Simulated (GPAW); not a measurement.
**Optical response of SiO2 (Stishovite)**

Wanted: where SiO2 (Stishovite) starts to absorb, how strongly, and its refractive index.

Method: DFT, PBE, plane-wave PAW (GPAW data sets), scalar-relativistic, RPA, optical limit, in GPAW 26.7.0.

## 1. The structure

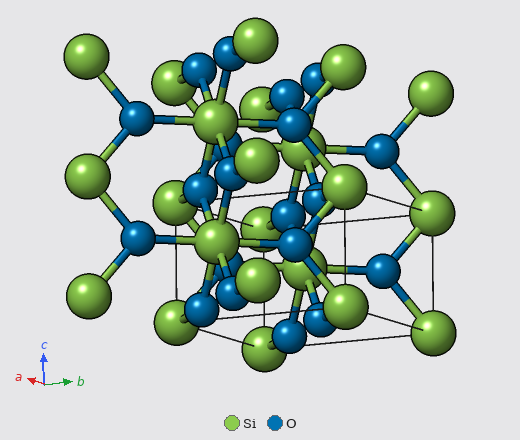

The cell as given, slightly off an axis (silicon green, oxygen blue). 2×1×2 cells are drawn. Some periodic images of atoms are drawn too.

## 2. Ground state

First the ground state: is it a metal or has it a gap?

This step: DFT, PBE, plane-wave PAW (GPAW data sets), scalar-relativistic, ground state (GPAW 26.7.0).

gs.py

```python
from ase import Atoms
from ase.dft.bandgap import bandgap
from gpaw import GPAW, PW, FermiDirac

atoms = Atoms(['Si', 'Si', 'O', 'O', 'O', 'O'],
              cell=[[4.177300000000, 0.000000000000, 0.000000000000],
                    [0.000000000000, 4.177300000000, 0.000000000000],
                    [0.000000000000, 0.000000000000, 2.665200000000]],
              scaled_positions=[[0.500000000000, 0.500000000000, 0.500000000000],
                                [0.000000000000, 0.000000000000, 0.000000000000],
                                [0.805900000000, 0.194100000000, 0.500000000000],
                                [0.694100000000, 0.694100000000, 0.000000000000],
                                [0.194100000000, 0.805900000000, 0.500000000000],
                                [0.305900000000, 0.305900000000, 0.000000000000]],
              pbc=[True, True, True])
atoms.calc = GPAW(mode=PW(550), xc='PBE', kpts={'size': (6, 6, 9), 'gamma': True},
                  occupations=FermiDirac(0.05), maxiter=150, txt='gs.txt')
print('energy (eV)', atoms.get_potential_energy())
print('Fermi level (eV)', atoms.calc.get_fermi_level())
print('valence electrons', atoms.calc.get_number_of_electrons())
print('gap (eV)', bandgap(atoms.calc, output=None)[0])
print('direct gap (eV)', bandgap(atoms.calc, direct=True, output=None)[0])
atoms.calc.write('gs.gpw')
```

Run with:

```sh
$ OMP_NUM_THREADS=1 python gs.py
```

Numbers of over 12 decimals in the logs are rounded to 6 here.

The program printed:

```text
__  _  _
 | _ |_)|_||  |
 |__||  | ||/\| - 26.7.0

Versions:
  Python: 3.12.14
  ASE:    3.29.0
  Numpy:  2.5.5
  Scipy:  1.18.1
  Libxc:  7.0.0

Input parameters:
  mode=PW(ecut=550.0),
  kpts=MonkhorstPack(size=(6, 6, 9), gamma=True),
  maxiter=150,
  occupations=Occupations(name='fermi-dirac', width=0.05, fixmagmom=False),
  xc=XC(name='PBE')

Diagonalizing LCAO Hamiltonian
Converting LCAO to pw mode
    .---------.
   /|         |
  / |O        |
 *  .--Si-----.
 | /      O  /
 |/  O      /
 Si--------*

Atoms  # Å, Bohr magnetons
|   | symbol |        x |        y |        z |    initial magnetic moments |
| 0 |     Si | 2.088650 | 2.088650 | 1.332600 | ( 0.0000,  0.0000,  0.0000) |
| 1 |     Si | 0.000000 | 0.000000 | 0.000000 | ( 0.0000,  0.0000,  0.0000) |
| 2 |      O | 3.366486 | 0.810814 | 1.332600 | ( 0.0000,  0.0000,  0.0000) |
| 3 |      O | 2.899464 | 2.899464 | 0.000000 | ( 0.0000,  0.0000,  0.0000) |
| 4 |      O | 0.810814 | 3.366486 | 1.332600 | ( 0.0000,  0.0000,  0.0000) |
| 5 |      O | 1.277836 | 1.277836 | 0.000000 | ( 0.0000,  0.0000,  0.0000) |

Unit cell  # Å
| periodic |        x |        y |        z |  lengths |    angles |
|      yes | 4.177300 | 0.000000 | 0.000000 | 4.177300 | 90.000000 |
|      yes | 0.000000 | 4.177300 | 0.000000 | 4.177300 | 90.000000 |
|      yes | 0.000000 | 0.000000 | 2.665200 | 2.665200 | 90.000000 |

Number of symmetries: 8
Symmetry operations  # r_c * U_cc + t_c -> r_c
|   | kind |            matrix            |
| 0 |  E   |  1, 0, 0,  0, 1, 0,  0, 0, 1 |
| 1 |  σ   |  1, 0, 0,  0, 1, 0,  0, 0,-1 |
| 2 |  σ   |  0, 1, 0,  1, 0, 0,  0, 0, 1 |
| 3 |  C2  |  0, 1, 0,  1, 0, 0,  0, 0,-1 |
| 4 |  σ   |  0,-1, 0, -1, 0, 0,  0, 0, 1 |
| 5 |  C2  |  0,-1, 0, -1, 0, 0,  0, 0,-1 |
| 6 |  C2  | -1, 0, 0,  0,-1, 0,  0, 0, 1 |
| 7 |  i   | -1, 0, 0,  0,-1, 0,  0, 0,-1 |

BZ-sampling:
  Number of BZ points: 324
  Number of IBZ points: 65

  Monkhorst-Pack size: [6, 6, 9]
  Monkhorst-Pack shift: [0.083333, 0.083333, 0.0]

K-points  # in reciprocal-cell coordinates
|     |                                coordinates |     weight |
|   0 | (  0.00000000,   0.00000000,   0.00000000) | 0.00308642 |
|   1 | (  0.00000000,   0.00000000,   0.11111111) | 0.00617284 |
|   2 | (  0.00000000,   0.00000000,   0.22222222) | 0.00617284 |
|   3 | (  0.00000000,   0.00000000,   0.33333333) | 0.00617284 |
|   4 | (  0.00000000,   0.00000000,   0.44444444) | 0.00617284 |
|   5 | (  0.16666667,  -0.16666667,   0.00000000) | 0.00617284 |
|   6 | (  0.16666667,  -0.16666667,   0.11111111) | 0.01234568 |
|   7 | (  0.16666667,  -0.16666667,   0.22222222) | 0.01234568 |
|   8 | (  0.16666667,  -0.16666667,   0.33333333) | 0.01234568 |
|   9 | (  0.16666667,  -0.16666667,   0.44444444) | 0.01234568 |
| ... |                                            |            |
|  64 | (  0.50000000,   0.50000000,   0.44444444) | 0.00617284 |

Plane wave coefficients: 1408
Cutoff: 550.0 eV

Spin-components: 1 (collinear spins)
Bands:           24
Projectors:      30
Spin-degeneracy: 2
Datatype:        complex128

Parallelization:
  kpt:    1
  domain: 1
  band:   1

Density:
  Valence electrons: 32.0
  Components: 1
  Grid points: [24 24 15]
  Charge: 0.0  # |e|

Potential:
  Grid points: [24 24 15]

species:
  Si:
    name:    Silicon
    id:
    Z:       14.0
    valence: 4
    core:    10
    charge:  0.0  # [|e|]
    compensation charges:
      type: gauss
      rc: 0.33  # [Å]
      lmax: 2
    cutoffs:
      filter: 1.86  # [Å]
      core: 2.06  # [Å]
    projectors
    | kind |    occ | energy [eV] | rcut [Å] |
    |   3s |  2.000 |     -10.812 |    1.058 |
    |   3p |  2.000 |      -4.081 |    1.058 |
    |    s |        |      16.399 |    1.058 |
    |    p |        |      23.130 |    1.058 |
    |    d |        |       0.000 |    1.058 |

    Using partial waves for Si as LCAO basis

  O:
    name:    Oxygen
    id:
    Z:       8.0
    valence: 6
    core:    2
    charge:  0.0  # [|e|]
    compensation charges:
      type: gauss
      rc: 0.21  # [Å]
      lmax: 2
    cutoffs:
      filter: 1.17  # [Å]
      core: 0.83  # [Å]
    projectors
    | kind |    occ | energy [eV] | rcut [Å] |
    |   2s |  2.000 |     -23.961 |    0.688 |
    |   2p |  4.000 |      -9.029 |    0.598 |
    |    s |        |       3.251 |    0.688 |
    |    p |        |      18.182 |    0.598 |
    |    d |        |       0.000 |    0.619 |

    Using partial waves for O as LCAO basis

Reference energy: -23936.097705  # eV

eigensolver:
  PPCG
  Converge bands: occupied
  niter=2

density mixing:
  MSR1-Mixer
  Pratt-step length: 0.05
  Maximum mixing coefficient: 0.75
  Old densities: 10
  SVD Regularization: 0.005
  Good broyden scale: 1.0
  Trust region scale: 1.0
  Backstep threshold: 4.0
  History deletion threshold: 6.0
  Fourier metric: weight=20.0, sigma=0.015

occupation numbers:
  Fermi-Dirac:
    width: 0.0500  # eV

poisson solver:
  ecut: 4400.0  # eV

xc functional:
  name: PBE with 2 nearest neighbor stencil

convergence criteria:
- Maximum [total energy] change in last 3 cyles: 0.0005 eV / valence electron
- Maximum integral of absolute [dens]ity change: 0.0001 electrons / valence electron
- Maximum integral of absolute [eigenst]ate change: 4e-08 eV^2 / valence electron
maximum number of iterations: 150

SCF iterations
|iter     |      energy | eigst |  dens |
|iter:   1||  -49.934616 | +0.07 |       |
|iter:   2||  -48.935323 | -1.92 | -0.75 |
|iter:   3||  -45.868885 | -0.96 | -0.80 |
|iter:   4||  -45.939815 | -2.85 | -1.42 |
|iter:   5||  -45.967059 | -3.61 | -1.74 |
|iter:   6||  -45.967163 | -5.45 | -3.01 |
|iter:   7||  -45.967177c| -6.68 | -3.48 |
|iter:   8||  -45.967177c| -8.05c| -4.24c|

Converged in 8 steps
SCF loop duration: 24.534 s (3.067 s/step)
Energy contributions relative to reference atoms: (reference = -23936.097705)

Energy contributions:
  Kinetic:          47.901079
  Coulomb:         -38.692156
  Zero:              0.283452
  External:          0.000000
  Xc:              -55.459552
  Entropy:          -0.000000
  Spinorbit:         0.000000
  ----------------------------
  Free energy:     -45.967177
  Extrapolated:    -45.967177

dipole moment: (-8.902754, -8.902754, -20.595077)  # |e|*Ang

Fermi level: 9.855
Eigenvalues  # (at kpt = [0.000, 0.000, 0.000])
| band index |      eig [eV] | occ [0-2] |
|          0 |       -13.847 |     2.000 |
|        ... |               |           |
|          8 |         3.370 |     2.000 |
|          9 |         3.645 |     2.000 |
|         10 |         5.620 |     2.000 |
|         11 |         5.620 |     2.000 |
|         12 |         6.264 |     2.000 |
|         13 |         7.892 |     2.000 |
|         14 |         7.892 |     2.000 |
|         15 |         8.742 |     2.000 |
|         16 |        14.403 |     0.000 |
|         17 |        15.471 |     0.000 |
|         18 |        17.305 |     0.000 |
|         19 |        17.306 |     0.000 |
|         20 |        19.884 |     0.000 |
|         21 |        20.477 |     0.000 |
|         22 |        23.112 |     0.000 |
|         23 |        23.112 |     0.000 |

Gap: 5.661 eV
Transition (v -> c):
  (s=0, k=0, n=15, [0.00, 0.00, 0.00]) -> (s=0, k=0, n=16, [0.00, 0.00, 0.00])
No difference between direct/indirect transitions

--- standard output ---
energy (eV) -45.967177
Fermi level (eV) 9.854972
valence electrons 32.0
gap (eV) 5.660992
direct gap (eV) 5.660992
```

Run time: 27 s. Hardware: 1 thread of Arm Neoverse V2, shared host; peak memory 0.19 GiB.

This step gave:

```
energy                 : -45.97 eV
Fermi energy           : 9.855 eV
gap on the k-mesh      : 5.661 eV
direct gap on the mesh : 5.661 eV
electrons              : 32
```

There is a gap, 5.66 eV on this mesh (points off the mesh can give less), so no carriers' term is needed.

## 3. Bands for the response

At the fixed density, many empty bands are solved on the mesh of the response, since the spectrum sums over them.

This step: DFT, PBE, plane-wave PAW (GPAW data sets), scalar-relativistic, bands at fixed density (GPAW 26.7.0).

nscf.py

```python
from ase.dft.bandgap import bandgap
from gpaw import GPAW, FermiDirac

calc = GPAW('gs.gpw').fixed_density(kpts={'size': (7, 7, 11), 'gamma': True}, nbands=49, convergence={'bands': 43},
                                    occupations=FermiDirac(0.001), txt='nscf.txt')
print('gap (eV)', bandgap(calc, output=None)[0])
print('direct gap (eV)', bandgap(calc, direct=True, output=None)[0])
print('top band over the Fermi level (eV)', min(calc.get_eigenvalues(kpt=k)[42] for k in range(len(calc.get_ibz_k_points()))) - calc.get_fermi_level())
calc.write('full.gpw', mode='all')
```

Run with:

```sh
$ OMP_NUM_THREADS=1 python nscf.py
```

The program printed:

```text
Diagonalizing LCAO Hamiltonian
Converting LCAO to pw mode
convergence criteria:
- Maximum integral of absolute [eigenst]ate change: 4e-08 eV^2 / valence electron
maximum number of iterations: 150

SCF iterations
|iter     |      energy | eigst |  dens |
|iter:   1||             | +3.35 |       |
|iter:   2||             | +2.15 |       |
|iter:   3||             | +1.12 |       |
|iter:   4||             | -0.14 |       |
|iter:   5||             | -1.28 |       |
|iter:   6||             | -2.35 |       |
|iter:   7||             | -3.18 |       |
|iter:   8||             | -4.11 |       |
|iter:   9||             | -4.91 |       |
|iter:  10||             | -5.85 |       |
|iter:  11||             | -6.67 |       |
|iter:  12||             | -7.50c|       |
SCF steps: 12
  __  _  _
 | _ |_)|_||  |
 |__||  | ||/\| - 26.7.0

Versions:
  Python: 3.12.14
  ASE:    3.29.0
  Numpy:  2.5.5
  Scipy:  1.18.1
  Libxc:  7.0.0

Input parameters:
  mode=PW(ecut=550.0),
  convergence={'bands': 43},
  gpts=array([24, 24, 15]),
  kpts=MonkhorstPack(size=(7, 7, 11), gamma=True),
  maxiter=150,
  nbands=49,
  occupations=Occupations(name='fermi-dirac', width=0.001, fixmagmom=False),
  parallel={},
  xc=XC(name='PBE')

--- standard output ---
gap (eV) 5.660992
direct gap (eV) 5.660992
top band over the Fermi level (eV) 28.236457
```

The job ended after 1.7 min (1 thread; peak memory 0.29 GiB).

## 4. Dielectric function, RPA

Transitions between filled and empty bands, summed over the zone, give the optical response, so mesh, band count and broadening shape it.

The induced potential is part of this response.

This step: DFT, PBE, plane-wave PAW (GPAW data sets), scalar-relativistic, RPA, optical limit (GPAW 26.7.0).

df.py

```python
from gpaw.response.df import DielectricFunction

df = DielectricFunction('full.gpw', frequencies={'type': 'nonlinear', 'domega0': 0.03, 'omega2': 8},
                        ecut=50,
                        eta=0.12,
                        nbands=43,
                        txt='df.txt')
for direction in ['x', 'z']:
    df.get_dielectric_function(xc='RPA', direction=direction, filename=f'df_{direction}.csv')
```

Run with:

```sh
$ OMP_NUM_THREADS=1 python df.py
```

The program printed:

```text
Using integrator: PointIntegrator
NonLinearFrequencyDescriptor(from 0.000 to 57.067 eV, 482 points)
Nonperiodic BCs:  [False False False]
Using integrator: PointIntegrator
NonLinearFrequencyDescriptor(from 0.000 to 57.067 eV, 482 points)
Nonperiodic BCs:  [False False False]

Calculating chi0 body with:
    Ground state adapter containing:
    Number of spins: 1
    Number of kpoints: 539
    Number of irreducible kpoints: 96
    Number of completely occupied states: 16
    Number of partially occupied states: 16

    Linear response parametrization:
    q_c: [0.0, 0.0, 0.0]
    Number of frequency points: 482
    Planewave cutoff: 50.0
    Number of bands: 43
    Number of planewaves: 39
    Broadening (eta): 0.12

Integrating chi0 body.

Symmetries of q_c:
    Direct symmetries (Uq -> q): 8
    Indirect symmetries (TUq -> q): 0
In total 8 allowed symmetries.

96 groups of equivalent kpoints. 82.189239% reduction.

Integral kind: spectral function

Calculating chi0 optical extensions with:
    Ground state adapter containing:
    Number of spins: 1
    Number of kpoints: 539
    Number of irreducible kpoints: 96
    Number of completely occupied states: 16
    Number of partially occupied states: 16

    Linear response parametrization:
    Number of frequency points: 482
    Planewave cutoff: 50.0
    Number of bands: 43
    Number of planewaves: 39
    Broadening (eta): 0.12
Integrating chi0 head and wings.

Symmetries of q_c:
    Direct symmetries (Uq -> q): 8
    Indirect symmetries (TUq -> q): 0
In total 8 allowed symmetries.

96 groups of equivalent kpoints. 82.189239% reduction.

Integral kind: spectral function wings
```

Wall time 15 s (1 thread); peak memory 0.24 GiB.

Read-outs, printed or worked out from the files:

| Item | Value |
| --- | --- |
| electronic dielectric constant ε∞, mean over x, y and z (by symmetry where fewer were run) | 3.266 |

Some rows of df_x.csv (energy; Re and Im without local fields; Re and Im with them):

```text
0.000000, 3.319006, -0.000000, 3.211502, -0.000000
0.429336, 3.321420, 0.001352, 3.213815, 0.001295
0.878195, 3.329152, 0.002791, 3.221226, 0.002676
1.347938, 3.343110, 0.004357, 3.234610, 0.004179
1.840057, 3.364506, 0.006105, 3.255141, 0.005861
2.356191, 3.394990, 0.008113, 3.284424, 0.007799
2.898142, 3.436877, 0.010505, 3.324723, 0.010117
3.467895, 3.493557, 0.013484, 3.379377, 0.013020
4.067647, 3.570292, 0.017424, 3.453609, 0.016889
4.699832, 3.676054, 0.023139, 3.556410, 0.022559
5.367152, 3.828985, 0.033032, 3.706183, 0.032511
6.072622, 4.084274, 0.068511, 3.959645, 0.068399
6.819608, 4.468550, 0.333606, 4.347970, 0.344128
7.611886, 4.593642, 0.698190, 4.457443, 0.734362
8.453705, 4.829761, 0.837966, 4.643304, 0.886812
9.349861, 5.199586, 1.860916, 5.033798, 1.900889
10.305790, 4.676145, 2.055402, 4.280119, 2.247785
11.327680, 5.498327, 2.550983, 4.798722, 2.409132
12.422601, 4.004063, 4.734749, 3.541277, 4.345009
13.598673, 3.418645, 4.413487, 2.971904, 3.658551
```

The Im ε has structure finer than the step of the table below, so its rows give means over 1 eV, whole bins alone (the curve runs from 0 to 14.0 eV). Peaks (eV: height): E ∥ x 12.2: 4.62; E ∥ z 12.5: 8.75.

Values under the direct gap are tails of Lorentzian lines. Im ε against photon energy; means over each step:

```tsv
photon energy (eV)	E ∥ x	E ∥ z
1	0.00307	0.00311
2	0.00647	0.00649
3	0.0107	0.0105
4	0.0166	0.0156
5	0.0268	0.0229
6	0.0796	0.0354
7	0.433	0.0703
8	0.758	0.364
9	1.36	1.07
10	2.32	1.89
11	2.44	3.18
12	3.80	6.45
13	4.11	7.04
```

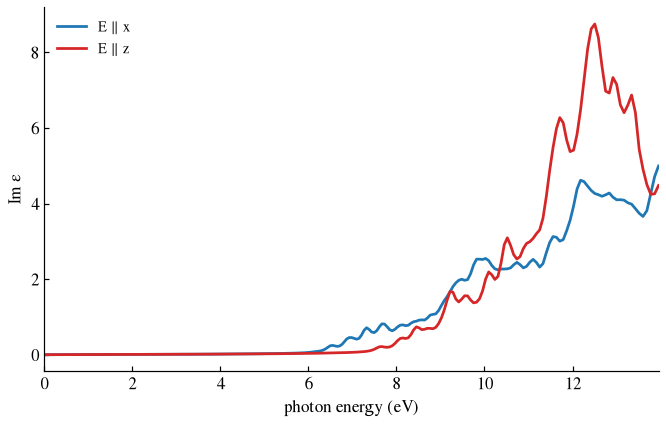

Im ε, plotted against photon energy.

Re ε against photon energy:

```tsv
photon energy (eV)	E ∥ x	E ∥ z
0	3.21	3.37
1	3.22	3.39
2	3.26	3.43
3	3.33	3.50
4	3.44	3.60
5	3.62	3.76
6	3.93	3.99
7	4.28	4.37
8	4.49	5.07
9	5.10	5.85
10	4.44	6.28
11	4.47	6.41
12	5.03	5.71
13	2.98	1.42
```

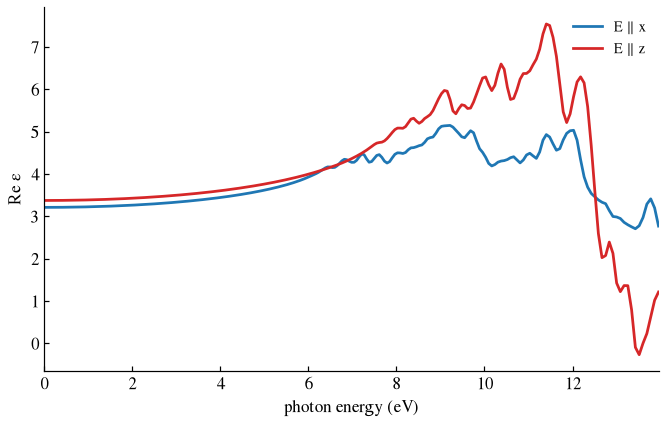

Re ε, plotted against photon energy.

Table of refractive index n and extinction k by photon energy:

```tsv
photon energy (eV)	n, E ∥ x	k, E ∥ x	n, E ∥ z	k, E ∥ z
0	1.79	0	1.84	0
2	1.81	0.00178	1.85	0.00175
4	1.86	0.00442	1.90	0.00409
6	1.98	0.0150	2.00	0.00866
8	2.12	0.166	2.25	0.0751
10	2.19	0.580	2.53	0.371
12	2.38	0.803	2.60	1.04
```

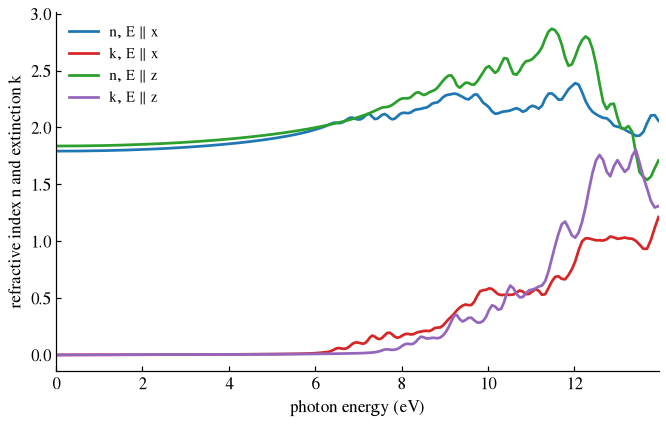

Refractive index n and extinction k against photon energy.

The loss function −Im 1/ε at q → 0 has structure finer than the step of the table below, so its rows give means over 1 eV, whole bins alone (the curve runs from 0 to 14.0 eV). Peaks (eV: height): E ∥ x 13.4: 0.174; E ∥ z 13.8: 0.231.

Values under the direct gap are tails of Lorentzian lines. Loss function −Im 1/ε at q → 0 against energy loss; means over each step:

```tsv
energy loss (eV)	E ∥ x	E ∥ z
1	2.9e-4	2.7e-4
2	6.1e-4	5.5e-4
3	9.6e-4	8.5e-4
4	0.00139	0.00120
5	0.00204	0.00161
6	0.00494	0.00220
7	0.0229	0.00358
8	0.0368	0.0139
9	0.0504	0.0324
10	0.0895	0.0465
11	0.0935	0.0597
12	0.109	0.0834
13	0.158	0.136
```

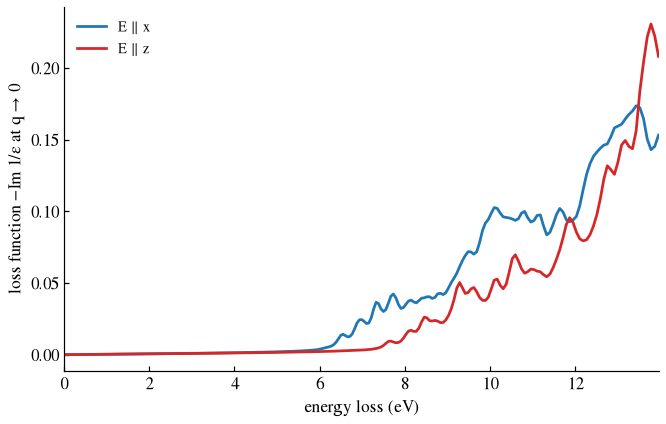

Loss function −Im 1/ε at q → 0 against energy loss.

The Im ε, E ∥ x has structure finer than the step of the table below, so its rows give means over 1 eV, whole bins alone (the curve runs from 0 to 14.0 eV). Peaks (eV: height): with local fields 12.2: 4.62.

Values under the direct gap are tails of Lorentzian lines. Im ε, E ∥ x against photon energy; means over each step:

```tsv
photon energy (eV)	without local fields	with local fields
1	0.00320	0.00307
2	0.00674	0.00647
3	0.0111	0.0107
4	0.0171	0.0166
5	0.0274	0.0268
6	0.0790	0.0796
7	0.415	0.433
8	0.716	0.758
9	1.32	1.36
10	2.16	2.32
11	2.44	2.44
12	4.17	3.80
13	4.69	4.11
```

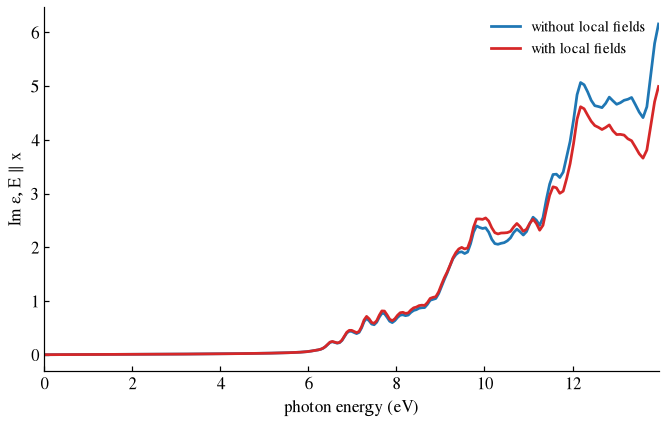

Im ε, E ∥ x, plotted against photon energy.

From ε follow the optical constants at some laser and lamp lines:

```tsv
wavelength (nm)	n x	k x	R (%) x	1/α x	n z	k z	R (%) z	1/α z
1550	1.79	0.001	8.1	182 µm	1.84	0.001	8.7	184 µm
800	1.80	0.001	8.2	47 µm	1.85	0.001	8.8	48 µm
450	1.82	0.003	8.5	14 µm	1.86	0.003	9.1	14 µm
405	1.83	0.003	8.6	11 µm	1.87	0.003	9.2	11 µm
308	1.86	0.004	9.0	5.5 µm	1.90	0.004	9.6	5.9 µm
248	1.90	0.007	9.7	2.9 µm	1.94	0.006	10.2	3.4 µm
193	2.04	0.044	11.7	347 nm	2.03	0.011	11.6	1.4 µm
```

Below the direct gap, k and the depth come from the tails of the Lorentzian lines, not from transitions.

Rows near the edge hang on the gap, which this functional as a rule makes too small, and phonon-assisted absorption is left out.

## 5. Results

| Quantity | Value |
| --- | --- |
| electronic dielectric constant ε∞, mean over x, y and z (by symmetry where fewer were run) (RPA) | 3.27 |

What this shows: At this level (PBE, RPA) SiO2 has a mean ε∞ = 3.27 and n = 1.79 at 1550 nm (E ∥ x). On the mesh the gap is 5.66 eV and the least direct gap 5.66 eV. Local fields change the static value along x from 3.32 to 3.21 (-3 %). Distinct maxima of Im ε, read by a parabola through the highest points, lie at 10.01 eV (2.5), 11.10 eV (2.5) and 12.21 eV (4.6) for E ∥ x. The static values by axis are 3.21 (x), 3.37 (z). Excitons and phonon-assisted transitions are missing; PBE gaps are as a rule too small, which pulls the onset down and ε∞ up. The sum runs over mesh points, so small or evenly spaced maxima can still be ripples of the mesh. In this version of GPAW the matrix elements of the optical limit are incomplete, which can lower ε − 1 by up to a tenth where first-row anions or d states rule, and shift it by more in d metals.

[Machine, clock and banner lines and Python warnings are left out of the logs.]

[Logs are printed without paths, hosts, clocks, repeated set-up lines and the standing remarks that a program may print on its own settings, such as how far it seeks lower states.]

[Hosts, paths, dates, database ids (printed as entryN), source tags and the programs' standing remarks are cut or masked in the printed files.]
